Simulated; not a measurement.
**Formation energy and levels of the vacancy V_Na in NaF (Fm-3m)**

Aim: at which Fermi levels does V_Na in NaF (Fm-3m) change its charge? The model is a cell of 54 host atoms with 1 Na taken out.

Main program and level: unnamed code; place-levels on HSE06 runs: charge-transition levels and formation energies with image-charge correction and potential alignment at the atomic sites.

In doubt: the hybrid run may have settled on a false gap or state (in some of the runs), so the values of those runs are not to be relied on.

## Step 1: Set-up

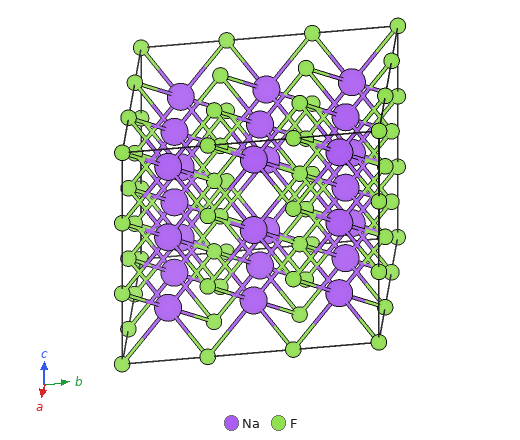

Start, viewed slightly off an axis; sodium purple, fluorine green. Bonds to atoms that aren't drawn are left out. Some periodic images of atoms are drawn too.

The cell holds 53 atoms: 26 Na and 27 F. Its edges and angles: a = 9.816 Å, b = 9.816 Å, c = 9.816 Å, α = 60.0°, β = 60.0°, γ = 60.0°. It derives from NaF (space group Fm-3m). Nearest the centre at fractional (0.667, 0.667, 0.333): F32 at 2.31 Å, F44 at 2.31 Å, F28 at 2.31 Å, F46 at 2.31 Å, F34 at 2.31 Å, F50 at 2.31 Å, Na45 at 3.27 Å, Na52 at 3.27 Å.

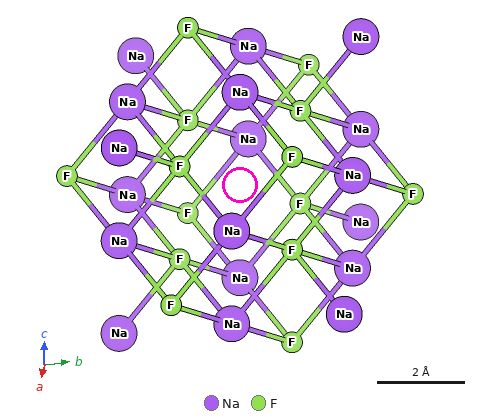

The atoms within 5 Å of the centre. A ring marks the centre wherever it is empty.

Structure file:

```xyz
53
Lattice="0.0000 6.9412 6.9412 6.9412 0.0000 6.9412 6.9412 6.9412 0.0000" Properties=species:S:1:pos:R:3 pbc="T T T"
Na    0.0000    0.0000    0.0000
F     2.3137    2.3137    2.3137
Na    2.3137    2.3137    0.0000
F     4.6275    4.6275    2.3137
Na    4.6275    4.6275    0.0000
F     6.9412    6.9412    2.3137
Na    2.3137    0.0000    2.3137
F     4.6275    2.3137    4.6275
Na    4.6275    2.3137    2.3137
F     6.9412    4.6275    4.6275
Na    6.9412    4.6275    2.3137
F     9.2550    6.9412    4.6275
Na    4.6275    0.0000    4.6275
F     6.9412    2.3137    6.9412
Na    6.9412    2.3137    4.6275
F     9.2550    4.6275    6.9412
Na    9.2550    4.6275    4.6275
F    11.5687    6.9412    6.9412
Na    0.0000    2.3137    2.3137
F     2.3137    4.6275    4.6275
Na    2.3137    4.6275    2.3137
F     4.6275    6.9412    4.6275
Na    4.6275    6.9412    2.3137
F     6.9412    9.2550    4.6275
Na    2.3137    2.3137    4.6275
F     4.6275    4.6275    6.9412
Na    4.6275    4.6275    4.6275
F     6.9412    6.9412    6.9412
Na    6.9412    6.9412    4.6275
F     9.2550    9.2550    6.9412
Na    4.6275    2.3137    6.9412
F     6.9412    4.6275    9.2550
Na    6.9412    4.6275    6.9412
F     9.2550    6.9412    9.2550
Na    9.2550    6.9412    6.9412
F    11.5687    9.2550    9.2550
Na    0.0000    4.6275    4.6275
F     2.3137    6.9412    6.9412
Na    2.3137    6.9412    4.6275
F     4.6275    9.2550    6.9412
Na    4.6275    9.2550    4.6275
F     6.9412   11.5687    6.9412
Na    2.3137    4.6275    6.9412
F     4.6275    6.9412    9.2550
Na    4.6275    6.9412    6.9412
F     6.9412    9.2550    9.2550
Na    6.9412    9.2550    6.9412
F     9.2550   11.5687    9.2550
Na    4.6275    4.6275    9.2550
F     6.9412    6.9412   11.5687
F     9.2550    9.2550   11.5687
Na    9.2550    9.2550    9.2550
F    11.5687   11.5687   11.5687
```

Known beforehand: the electronic dielectric constant, 1.90, and the static one, 5.29, computed on the host (DFPT, PBEsol).

The cell's shortest repeat is 9.8 Å.

## Step 2: Charge states

Levels follow from differences of total energies between charge states, each relaxed by itself.

Random displacements of about 0.05 Å break the site symmetry at the start, so that the relaxation can reach a distorted minimum if there is one. Forces are taken at one point at (¼, ¼, ¼). The cell holds 1 electron more than the neutral one, with a uniform background that keeps it neutral on the whole.

One of the inputs; charge, spin and start change from state to state.

File qm1.relax/input.yaml:

```yaml
crystal:
  lattice:
    - [0.0, 2.31374787, 2.31374787]
    - [2.31374787, 0.0, 2.31374787]
    - [2.31374787, 2.31374787, 0.0]
  atoms:
    - { symbol: Na, position: [0.0, 0.0, 0.0] }
    - { symbol: F, position: [0.5, 0.5, 0.5] }
  supercell: [3, 3, 3]
  defects: [{ vacancy: 50 }]
total_charge: -1
basis:
  ecutwfc: 420
  xc_grid: 2
hamiltonian:
  xc: pbesol
kpoints:
  mp_grid: { grid: [1, 1, 1], shift: [0.25, 0.25, 0.25] }
scf:
  occupations: { method: fixed }
  max_iter: 100
output:
  forces: true
  charged_corrections:
    epsilon: 1.9
    static_epsilon: 5.29
    defect_position: [0.666667, 0.666667, 0.333333]
relax:
  f_tol: 0.02
  max_steps: 60
  random_displacement: { amplitude: 0.05, seed: 9083 }
checkpoint:
  write: "../qm1.relax.run"
  compress: false
  write_wavefunctions: true
  write_every: 100000
```

The run is started by

```sh
dft run input.yaml --threads 32 --pin off --max-ram 84787MiB --backend cuda --events-out ev --progress --plain --runs-dir out --max-vram 78GiB
```

Exact exchange opens the gap and lessens the self-interaction that spreads bound carriers; this run is a single point that starts from the saved hybrid relaxation.

The run of this state that the levels use, under HSE06:

File qm1.hybq/input.yaml:

```yaml
crystal:
  checkpoint: "../qm1.hrelax.run"
  host: checkpoint
total_charge: -1
basis:
  ecutwfc: 420
  xc_grid: 2
hamiltonian:
  xc: hse06
kpoints:
  mp_grid: { grid: [1, 1, 1], shift: [0.25, 0.25, 0.25] }
scf:
  occupations: { method: fermi_dirac, width: 0.01 }
  max_iter: 100
output:
  forces: true
  charged_corrections:
    epsilon: 1.9
    static_epsilon: 5.29
    defect_position: [0.666667, 0.666667, 0.333333]
  eigenvalues: true
checkpoint:
  read: "../qm1.hrelax.run"
  write: "../qm1.hybq.run"
  compress: false
  write_wavefunctions: false
  write_every: 100000
```

Relaxations under PBEsol at one point at (¼, ¼, ¼); times on 1 × NVIDIA GB200 with 32 threads of Arm Neoverse V2, shared host:

```csv
charge,moment (μB),occupations,outcome,steps,largest displacement against the far atoms (Å),time
−1,0,fixed,converged,4,0.15,2.6 s
0,1,fixed,not converged,-,-,4.2 s
0,1,fermi-dirac,converged,4,0.15,5.1 s
+1,0,fixed,not converged,-,-,2.6 s
+1,0,fermi-dirac,converged,4,0.15,4.4 s
+1,2,fixed,converged,4,0.15,6.3 s
```

Relaxations under HSE06 at the zone centre alone; times on 1 × NVIDIA GB200 with 32 threads of Arm Neoverse V2, shared host:

```csv
charge,moment (μB),occupations,outcome,steps,largest displacement against the far atoms (Å),time
−1,0,fixed,converged,1,0.15,3.2 s
0,1,fermi-dirac,converged,4,0.14,44 s
+1,0,fermi-dirac,converged,2,0.15,26 s
+1,2,fixed,converged,6,0.11,2.6 min
```

Single points under HSE06 at one point at (¼, ¼, ¼); times on 1 × NVIDIA GB200 with 32 threads of Arm Neoverse V2, shared host:

```csv
charge,moment (μB),occupations,outcome,time
−1,0,fermi-dirac,converged,5.8 s
0,1,fermi-dirac,converged,71 s
+1,0,fermi-dirac,converged,27 s
+1,2,fermi-dirac,converged,2.1 min
```

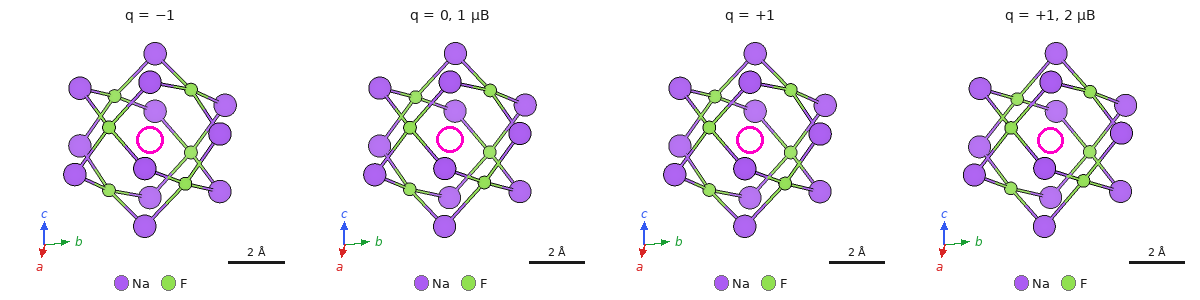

The structures near the centre after relaxation with HSE06, by charge. A ring marks the centre wherever it is empty.

Distances (Å) from the ideal centre to the nearest atoms after relaxation with HSE06:

```csv
charge,moment (μB),1.,2.,3.,4.,5.,6.
−1,0,F 2.47,F 2.47,F 2.47,F 2.47,F 2.47,F 2.47
0,1,F 2.43,F 2.43,F 2.43,F 2.44,F 2.45,F 2.45
+1,0,F 2.46,F 2.46,F 2.46,F 2.46,F 2.47,F 2.47
+1,2,F 2.36,F 2.36,F 2.41,F 2.42,F 2.42,F 2.43
```

## Step 3: Placing the levels, HSE06, the zone centre alone

Exact exchange opens the gap and lessens the self-interaction that spreads bound carriers; this run is a single point that starts from the saved hybrid relaxation.

qm1.hyb/input.yaml, as its differences from qm1.hybq/input.yaml of step 2:

```diff
@@ -10,3 +10,3 @@
 kpoints:
-  mp_grid: { grid: [1, 1, 1], shift: [0.25, 0.25, 0.25] }
+  mp_grid: { grid: [1, 1, 1] }
 scf:
@@ -21,5 +21,6 @@
   eigenvalues: true
+  eigenstates: { localisation: true }
 checkpoint:
   read: "../qm1.hrelax.run"
-  write: "../qm1.hybq.run"
+  write: "../qm1.hyb.run"
   compress: false
```

Run time: 3.6 s. Hardware: 1 × NVIDIA GB200 with 32 threads of Arm Neoverse V2, shared host; peak memory 1.4 GiB; 11 s of CPU time.

File levels.hyb.yaml:

```yaml
host:
  run: host.hyb.run
states: [qm1.hyb.run, q0_M1.hyb.run, qp1.hyb.run, qp1_M2.hyb.run]
geometry_from:
  qm1.hyb.run: qm1.hrelax.run
  q0_M1.hyb.run: q0_M1.hrelax.run
  qp1.hyb.run: qp1.hrelax.run
  qp1_M2.hyb.run: qp1_M2.hrelax.run
chemical_potentials:
  Na:
    energy: -1486.539577
    dataset: "<sha256 of the dataset>"
```

The run is started by

```sh
dft place-levels levels.hyb.yaml -- --threads 32 --pin off --max-ram 84787MiB
```

Numbers of over 12 decimals in the logs are rounded to 6 here.

The log of the run:

```text
(+1/0) 0.090 eV above the valence edge, 8.419 eV under the conduction edge
(0/-1) 0.749 eV above the valence edge, 7.760 eV under the conduction edge
formation energy of charge +1: +7.372 eV with the Fermi level at the valence edge
formation energy of charge 0: +7.462 eV with the Fermi level at the valence edge
formation energy of charge -1: +8.211 eV with the Fermi level at the valence edge
  edges by hse06, gap 8.509 eV; the host is sampled to repeats of 9.82 Å
[... the lines on each state left out ...]
```

Run time: 0.21 s. Hardware: 32 threads.

Under HSE06 the gap is 8.51 eV, (+1/0) 0.09, (0/−1) 0.75 eV.

## Step 4: Placing the levels, HSE06, one point at (¼, ¼, ¼)

A charged cell interacts with its images and the background, and its potential has another zero than the host's. place-levels removes the first by a point-charge model, screened by the static dielectric constant since the ions have relaxed around the charge, and the second by comparing potentials at atoms far from the defect.

The host is a run of the defect-free crystal in the same cutoffs, grids and k-points, so that basis and sampling errors cancel in part in the differences. The host is run in a cell of 2 atoms on a matching mesh. Its band edges are searched through the zone by a band path, so the gap is smaller than, or equal to, that on the mesh. Chemical potentials are energies per atom of Na (bcc), run with the same functional and cutoff.

File levels.hybq.yaml:

```yaml
host:
  run: host.hybq.run
states: [qm1.hybq.run, q0_M1.hybq.run, qp1.hybq.run, qp1_M2.hybq.run]
geometry_from:
  qm1.hybq.run: qm1.hrelax.run
  q0_M1.hybq.run: q0_M1.hrelax.run
  qp1.hybq.run: qp1.hrelax.run
  qp1_M2.hybq.run: qp1_M2.hrelax.run
chemical_potentials:
  Na:
    energy: -1486.539577
    dataset: "<sha256 of the dataset>"
```

The run is started by

```sh
dft place-levels levels.hybq.yaml -- --threads 32 --pin off --max-ram 84787MiB
```

The log of the run:

```text
[... repeated set-up lines and file paths are left out, and long positions are rounded to six places ...]
(+1/0) 0.083 eV above the valence edge, 8.421 eV under the conduction edge
(0/-1) 0.738 eV above the valence edge, 7.766 eV under the conduction edge
formation energy of charge +1: +7.390 eV with the Fermi level at the valence edge
formation energy of charge 0: +7.474 eV with the Fermi level at the valence edge
formation energy of charge -1: +8.212 eV with the Fermi level at the valence edge
  edges by hse06, gap 8.504 eV; the host is sampled to repeats of 9.82 Å
  the defect's cells are sampled to repeats of 9.82 Å, like sampling
  charge +1: -60536.1507 eV with its correction of +0.085 eV, at epsilon 5.29, aligned at sites: -0.3641 eV, mean over 21 atomic sites at or beyond 4.91 Å from the defect at [0.6667, 0.6667, 0.3333], with -0.000000 for the charge's moments and without [...]
  charge 0: +0.000 eV for its dipole among its images, +0.000 omitted
  charge -1: -60536.5925 eV with its correction of +0.630 eV, at epsilon 5.29, aligned at sites: -0.1802 eV, mean over 21 atomic sites at or beyond 4.91 Å from the defect at [0.6667, 0.6667, 0.3333], with +0.000000 for the charge's moments and without [...]
  charge +1: states[2] (qp1.hybq.run) stands 0.287 eV higher, with a moment of 0.00 μB against 2.00
  of the host: a hybrid's levels can ripple along a path where its exchange mesh is coarse, and an extremum then takes the crest, of which none of its warnings tells: converge the edges in the exchange mesh (kpoints.mp_grid)
  of states[3] (qp1_M2.hybq.run): how wide its charge is, is not read beside other atoms or cores, and a band state would take no correction. [...]
  of states[1] (q0_M1.hybq.run): its alignment with the host at atomic sites is doubtful: the cell is too small to show whether the defect's potential has decayed: take a larger one; frontier_gap_under_zero_transfer_term_shift; gap_may_close_across_zone; [...]
  of states[0] (qm1.hybq.run): how wide its charge is, is not read beside other atoms or cores, and a band state would take no correction. [...]
  of states[2] (qp1.hybq.run): how wide its charge is, is not read beside other atoms or cores, and a band state would take no correction. [...]
```

Elapsed: 0.21 s, on 32 threads.

Under HSE06 the gap is 8.50 eV, (+1/0) 0.08, (0/−1) 0.74 eV; the stage before (HSE06, at other k-points) gave a gap of 8.51 eV and levels within 0.01 eV of these.

Levels between the charges placed, in eV above the valence top:

```csv
,gap (eV),(+1/0),(0/−1)
HSE06,8.50,0.08,0.74
```

Corrections by state:

```csv
charge,moment (μB),image terms and alignment (eV),band filling (eV),ε used,"over the lowest of its charge, as the program ranks them, band filling apart (eV)"
+1,2.0,0.085,-,5.29,0.000
0,1.0,0.000,-,-,0.000
−1,0.0,0.630,-,5.29,0.000
+1,0.0,-0.105,-,5.29,0.287
```

From the program's caveats on the states, each cut to its opening words:

- charge +1 (2 μB), −1, +1: how wide its charge is, is not read beside other atoms or cores, and a band state would take no correction
- charge +1 (2 μB), 0 (1 μB), −1, +1: its alignment with the host at atomic sites is doubtful: the cell is too small to show whether the defect's potential has decayed: take a larger one
- charge +1 (2 μB), 0 (1 μB), +1: flagged: gap may close across zone
- charge +1 (2 μB), 0 (1 μB): flagged: stability check not made
- charge 0 (1 μB), +1: flagged: frontier gap under zero transfer term shift
- charge +1: its solution was reached by way of a converged one of higher free energy, in the state of a single point ahead of it or from where its search with frozen cores [...]

Chemical potentials of the elements' reference phases, run alike. Formation energy by charge state (elemental references; gap 8.50 eV):

```csv
charge,at valence top (eV),at conduction bottom (eV),correction included (eV)
+1,7.39,15.89,0.09
0,7.47,7.47,0.00
−1,8.21,-0.29,0.63
```

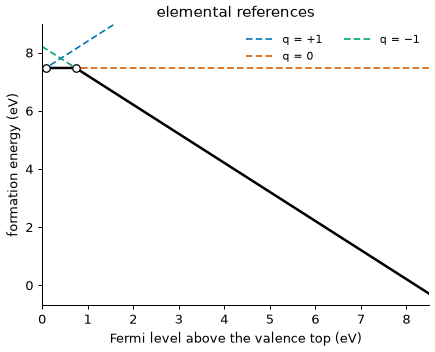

Formation energy against Fermi level; the thick line follows the lowest charge state and circles mark the transition levels.

Charge transition levels, in eV, zero at the valence-band top of the host:

```csv
,conduction bottom,valence top
V_Na,8.50,0.00
```

```csv
,level,energy (eV)
V_Na,(+1/0),0.08
V_Na,(0/−1),0.74
```

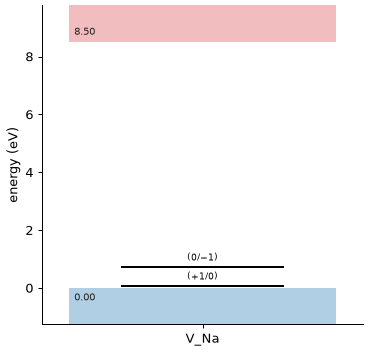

Charge transition levels. Shaded: valence and conduction bands.

## Step 5: place-levels, PBE0 form with 0.526 exact exchange

PBE0 form with 0.526 exact exchange on the same structure is run to see how far the result rests on the functional.

qm1.hyb2/input.yaml, as its differences from qm1.hyb/input.yaml of step 3:

```diff
@@ -8,3 +8,3 @@
 hamiltonian:
-  xc: hse06
+  xc: { preset: pbe0, exx: 0.526 }
 kpoints:
@@ -21,6 +21,5 @@
   eigenvalues: true
-  eigenstates: { localisation: true }
 checkpoint:
   read: "../qm1.hrelax.run"
-  write: "../qm1.hyb.run"
+  write: "../qm1.hyb2.run"
   compress: false
```

Wall time 4.1 s (1 × NVIDIA GB200 with 32 threads); peak memory 1.5 GiB.

File levels.hyb2.yaml:

```yaml
host:
  run: host.hyb2.run
states: [qm1.hyb2.run, q0_M1.hyb2.run, qp1.hyb2.run, qp1_M2.hyb2.run]
geometry_from:
  qm1.hyb2.run: qm1.hrelax.run
  q0_M1.hyb2.run: q0_M1.hrelax.run
  qp1.hyb2.run: qp1.hrelax.run
  qp1_M2.hyb2.run: qp1_M2.hrelax.run
```

The run is started by

```sh
dft place-levels levels.hyb2.yaml -- --threads 32 --pin off --max-ram 84787MiB
```

The log of the run:

```text
(+1/0) 2.565 eV above the valence edge, 10.068 eV under the conduction edge; not on the lower envelope
(0/-1) 2.203 eV above the valence edge, 10.430 eV under the conduction edge; not on the lower envelope
[...]
edges by {"exchange":"pbe","correlation":"pbe","exx":{"coeff":0.526,"omega":null}}, gap 12.633 eV; the host is sampled to repeats of 9.82 Å
[... the lines on each state left out ...]
```

It took 0.21 s on 32 threads.

Under PBE0 form with 0.526 exact exchange the gap is 12.63 eV, (+1/0) 2.56, (0/−1) 2.20 eV; the steps are inverted, so the lowest state changes at (+1/−1) 2.38 eV; the stage before (HSE06, at other k-points) gave a gap of 8.50 eV and levels within 2.48 eV of these.

## Step 6: Cost and result

Levels between neighbouring charges, in eV above each run's own valence top:

```csv
,gap (eV),(+1/0),(0/−1),GPU time a state at this stage (restarts are quicker than cold starts)
"HSE06, zone centre alone",8.51,0.09,0.75,33 s
"HSE06, (¼, ¼, ¼)",8.50,0.08,0.74,57 s
"PBE0 form with 0.526 exact exchange on HSE06 structures, zone centre alone",12.63,2.56,2.20,32 s
```

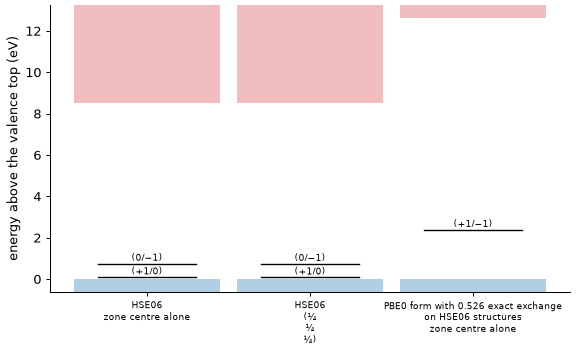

Levels between stable charges at each rung, each against its own band edges (shaded).

## Step 7: Results

| Property | Result |
| --- | --- |
| gap of the host | 8.50 eV (HSE06) |
| level (plus 1/0) | 0.08 eV above the valence top |
| level (0/minus 1) | 0.74 eV above the valence top |
| lowest of the charges placed, just above the valence top (0.02 eV) | +1 |
| lowest of the charges placed, just below the conduction bottom (0.02 eV) | −1 |
| lowest formation energy at mid-gap of the charges run, elemental references | 3.96 eV |

In words: Of the charges placed (−1, 0 and +1), the lowest changes at 0.08 eV (+1/0) and 0.74 eV (0/−1) above the valence top, in a gap of 8.50 eV. (+1/0) lies nearer to a band edge than the share of the finite-size correction in it (0.09 eV), and that correction holds for a localised charge alone. (+1/0) lies 0.08 eV from a band edge, less than the doubt on such levels. Charges above +1 and below −1 were not placed, so these runs say nothing of levels that involve them. States placed: +1 at 2 μB and 0 μB; 0 at 1 μB; −1 at 0 μB. Other spin states or structures, where not listed, weren't placed. The program doubts the alignment of potentials for at least one state, a sign that the cell is small. Limits: one k-point off the zone centre stands for the whole zone; where a gas molecule sets a chemical potential or the host's formation energy, its binding is uncorrected.

[Logs are printed without paths, hosts, clocks, repeated set-up lines and the standing remarks that a program may print on its own settings, such as how far it seeks lower states.]

[Hosts, paths, dates, database ids (printed as entryN), source tags and the programs' standing remarks are cut or masked in the printed files.]

[Where a table of states has a column of steps, it counts the stored structures, which are thinned; the runs took as many ionic steps or more.]

[A defect's name tells the site on which it was built; relaxed atoms can leave that site.]

[For some hosts the program warned that the k-mesh of the response run may be too coarse for force constants and the static dielectric constant; such warnings are not shown here.]
